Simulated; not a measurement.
Single-point calculation, with input and output: W

W (C2/m, 2 atoms in the cell), computed with DFT, LDA, plane waves, PAW, no spin polarisation.

The structure derives from an entry of the Crystallography Open Database. Figures and captions count atoms from 1; the log counts them from 0 in places.

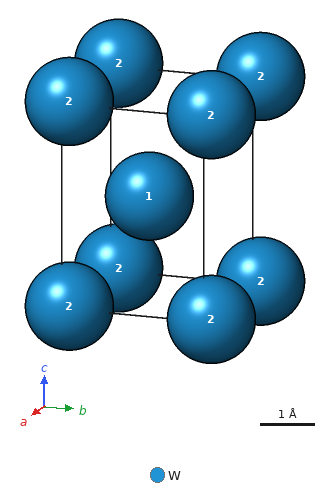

Figure 1. The structure as given in the input (spheres-only view of the cell of the calculation, seen slightly off an axis; atoms are numbered from 1 in the order of the input).

## Key numbers

```csv
quantity,value
outcome,converged
space group (tolerance 0.01 Å),C2/m (12)
electrons treated,28
free energy,−20258.5260 eV
Fermi energy,22.127 eV
gap on the k-point mesh,none (metallic)
pressure,6.39 GPa
largest force (length of the vector),1.385 eV/Å
hardware,"2 threads of Intel Xeon (Granite Rapids), 32 GiB of memory available, shared host"
wall time,1 s (CPU time 1.8 s)
peak memory,0.37 GiB
```

## Notes

Settings chosen away from the usual ones: scf.convergence.dr2_threshold set to 1e-08; kpoints.mp_grid.grid set to [8, 8, 6] (from [16, 16, 12]). These settings are looser than, or depart from, a standard set-up, so the numbers are not reference values for this system. Warnings of the run: the SCF threshold is looser than advised for the printed stress. Spin–orbit coupling is left out, which matters for W.

## Input file
```yaml
crystal:
  lattice:
    - [0.0, -1.98627029, -1.98627029]
    - [0.0, 1.98627029, -1.98627029]
    - [3.97254058, 0.0, 0.0]
  atoms:
    - { symbol: W, position: [0.5406792572, 0.4593207428, 0.4931529963] }
    - { symbol: W, position: [-0.0406792572, 0.0406792572, 0.0068470037] }
basis:
  ecutwfc: 420
kpoints:
  mp_grid: { grid: [8, 8, 6] }
hamiltonian:
  xc: lda
scf:
  occupations: { method: gaussian, width: 0.15 }
  convergence: { dr2_threshold: 1.0e-08 }
output:
  forces: true
  eigenvalues: true
  stress: true
```

Launch command:
```bash
dft run input.yaml --threads 2 --pin off --max-ram 4096MiB --backend cpu --events-out ev --progress --plain --runs-dir out
```

## Output
```
Warning: output.stress: scf.convergence.dr2_threshold = 1e-8 eV is looser than the 2e-10 eV advised for a printed stress (1e-10 eV for each atom of the cell: 2). What an SCF threshold leaves in a stress goes as its square root, and in the free energy as the threshold itself, and one threshold admits the most on a small cell: of the crystals measured, under no hybrid functional and no lock of the moments, on runs that ended without the residual-converged pass, on stresses that held no estimate of that error, the worst erred by over 100 MPa in a component at 1e-7 eV an atom and by under 5 at 1e-10. Set scf.convergence.dr2_threshold to 2e-10 eV or tighter. The threshold is an SCF's pass mark: one that does not reach it within its budget of iterations ends unconverged, or closes short of it on a stop that the run arms, and scf.convergence.dr2_threshold's page says what that costs each kind of run
Engine: dft, x86_64-unknown-linux-gnu
Pseudopotentials: kind: paw
Pseudopotential: W, paw, valence charge 14, recommended cutoff 420 eV (normal), W.paw
Functional definition: SPW92
  exchange = slater_x
  correlation = pw_c
Crystal: 2 atoms, lattice volume = 31.345 Å³
Basis set: ecut = 420 eV, 633 PW (Γ)
Bands: 18, of which v1, the nominal top of the filled ones, is band 14 counted from 1 (13 counted from 0)
Symmetry: 4 space group operations
Space group: C2/m (ITA 12), of the structure as read, at distance tolerance 3.2e-5 Å
k-points: 114 of 384
Non-local potential: W, projectors of the file, l = 0: 3, l = 1: 2, l = 2: 2, l = 3: 1
PAW form: soft (Blöchl's): semilocal exchange-correlation on the pseudo side does not see the compensation charge
PAW frozen core: W, regenerated for the run's functional, and the local potential with it (the file was generated under x = pbe(κ = 0.804, μ = 0.2195149727645171), c = pbe(β = 0.06672455060314922))
PAW one-centre angular grid: W, 590 points (default); XC on 64 Gauss nodes
Initial density: superposition of atomic densities (neutral atoms: chi_scale 0, normalization atom), corrected by the library's trained network
Initial wavefunctions: pseudopotential atomic-orbital guess
Functional: x = slater, c = lda
SCF iter   1: F=—  HF=-20258.531806 eV  |F-HF|=—  |Δ(HF+E_count)|=         —  Δρ=8.37e-3  dr2=1.82e-2  ethr=1.77e-3  ⟨swp⟩=5.0  Hψ=8675  notcnv=0
preconditioner: auto → none  [metal: Δε(μ)=0.037 eV  Ē_g=5.493 eV  σ=0.150 eV  W_gap=0.14  n_scr=6 (ndim 8)  ℏωp=23.0 eV  f_vac=0.000  D(μ)=1.64/eV (n_scr^D=14)  sad-step TF]
SCF iter   2: F=—  HF=-20258.528221 eV  |F-HF|=—  |Δ(HF+E_count)|=   3.59e-3  Δρ=5.09e-3  dr2=6.98e-3  ethr=6.51e-5  ⟨swp⟩=1.1  Hψ=2981  notcnv=0
SCF iter   3: F=—  HF=-20258.525973 eV  |F-HF|=—  |Δ(HF+E_count)|=   2.25e-3  Δρ=3.09e-4  dr2=1.69e-5  ethr=2.49e-5  ⟨swp⟩=2.1  Hψ=2789  notcnv=0
SCF iter   4: F=—  HF=-20258.525967 eV  |F-HF|=—  |Δ(HF+E_count)|=   5.92e-6  Δρ=9.71e-5  dr2=3.94e-6  ethr=6.02e-8  ⟨swp⟩=2.0  Hψ=3662  notcnv=0
SCF iter   5: F=—  HF=-20258.525965 eV  |F-HF|=—  |Δ(HF+E_count)|=   2.13e-6  Δρ=1.86e-5  dr2=1.17e-7  ethr=1.41e-8  ⟨swp⟩=2.3  Hψ=3187  notcnv=0
SCF iter   6: F=—  HF=-20258.525965 eV  |F-HF|=—  |Δ(HF+E_count)|=   2.25e-8  Δρ=6.81e-6  dr2=3.60e-8  ethr=3.57e-11  ⟨swp⟩=6.7  Hψ=9719  notcnv=0
SCF iter   7: F=-20258.525965 eV  HF=-20258.525965 eV  |F-HF|=2.04e-10  |Δ(HF+E_count)|=   8.88e-9  Δρ=1.84e-6  dr2=8.16e-10  ethr=3.57e-11  ⟨swp⟩=3.0  Hψ=7875  notcnv=0
SCF 1 converged in 7 iterations: F = -20258.525965 eV  dr2 = 8.16e-10
  greatest PAW one-centre occupation: 1.000 electrons in one spin orbital (limit 2), on the W atom at site 1 (counted from 0), in its partial waves of l = 0
```

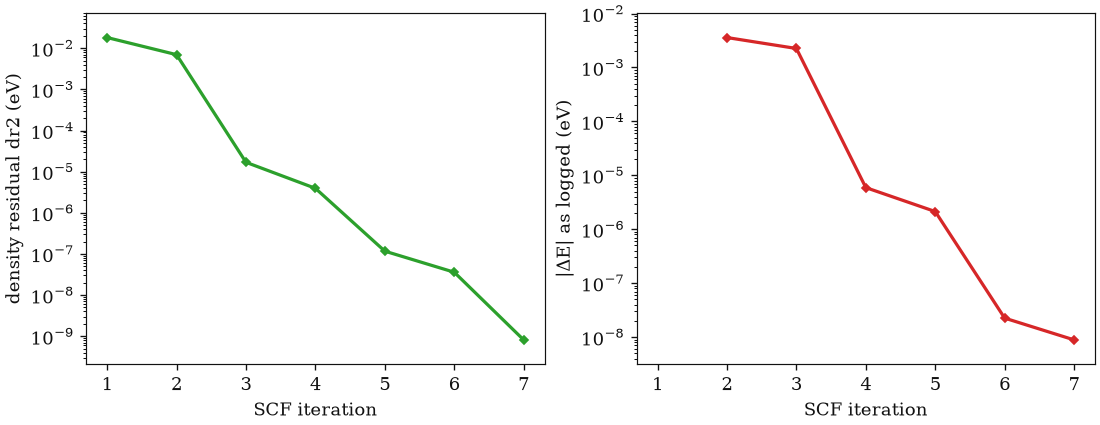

Figure 2. Convergence of the self-consistent field: density residual dr2 and size of the energy change against the SCF iteration. The residual falls at every step.

```
SCF converged after 7 iterations
Free energy (F): -20258.525965 eV
Harris-Foulkes:  -20258.525965 eV  (|F-HF|=2.04e-10)
Internal energy: -20258.507264 eV  (E = F + TS)
E sigma→0 (E₀):  -20258.516615 eV
Entropy (-TS):   -0.018701 eV (-9.351 meV/atom)
Fermi energy:    22.126870 eV
--- Per-component energies (eV) ---
  E_band       = -160.874277
  E_kinetic    = 905.178164
  E_local      = -1221.921939  (includes V_loc(G=0)·N_el)
  E_nonlocal   = 14.760237
  E_hartree    = 440.566377
  E_xc         = -531.008968
  E_vxc        = -479.079490  (∫ρ·V_xc dr)
  E_paw        = -16619.937466  (= ΣΔE_a)
  E_vpaw       = -260.944215  (= ΣTr[D̂ρ^β])
  E_aug_tail   = -0.000132  (compensation charges beyond the density's cutoff)
  E_ewald      = -3246.709842
  E_core_change = 0.566306  (= ΣΔE_core)
  E_smearing   = -0.018701  (= −TS)
  E_closure    = 0.000000  (closes the sum)
  Σ components = -20258.525965   (vs F -20258.525965, Δ=0.00e0)
--- Forces (eV/Å), atoms counted from 1 ---
  atom   1  W      0.69371824     1.19877371     0.00000000
  atom   2  W     -0.69371824    -1.19877371     0.00000000
  max |Σ_I F_I| component: 1.11e-16 eV/Å
--- Stress (GPa, compression-positive) ---
       11.208167      -2.335357       0.000000
       -2.335357      -1.411739       0.000000
        0.000000       0.000000       9.364528
  P = ⅓ Tr σ = 6.3870 GPa (63.870 kbar)
--- Band table (eV; the first three rows and the last of 114) ---
  k-point 0: bands = ["-51.3698", "-51.1519", "-16.3186", "-15.4776", "-15.4119", "-15.0157", "-14.9288", "-14.8120", "12.9330", "16.3240", "17.4118", "21.0207", "21.3712", "21.7985", "24.2331", "25.1008", "25.7121", "27.0141"]
  k-point 1: bands = ["-51.3559", "-51.1661", "-16.2414", "-15.4706", "-15.3866", "-15.0419", "-14.9649", "-14.8814", "13.3630", "16.4675", "17.5345", "20.5737", "21.6663", "22.1075", "23.6051", "24.4933", "25.1534", "26.7990"]
  k-point 2: bands = ["-51.3184", "-51.2042", "-16.0300", "-15.5052", "-15.3181", "-15.1121", "-15.0829", "-14.9821", "14.5342", "16.6356", "17.9248", "19.6153", "21.9623", "22.3656", "22.9968", "23.0563", "25.1128", "25.7656"]
  k-point 113: bands = ["-51.1774", "-51.1667", "-16.1204", "-16.0035", "-15.9205", "-15.7948", "-15.2494", "-15.1948", "17.8078", "17.8357", "19.8464", "19.9998", "20.1319", "20.2744", "23.8692", "23.9412", "28.1841", "28.2503"]
```
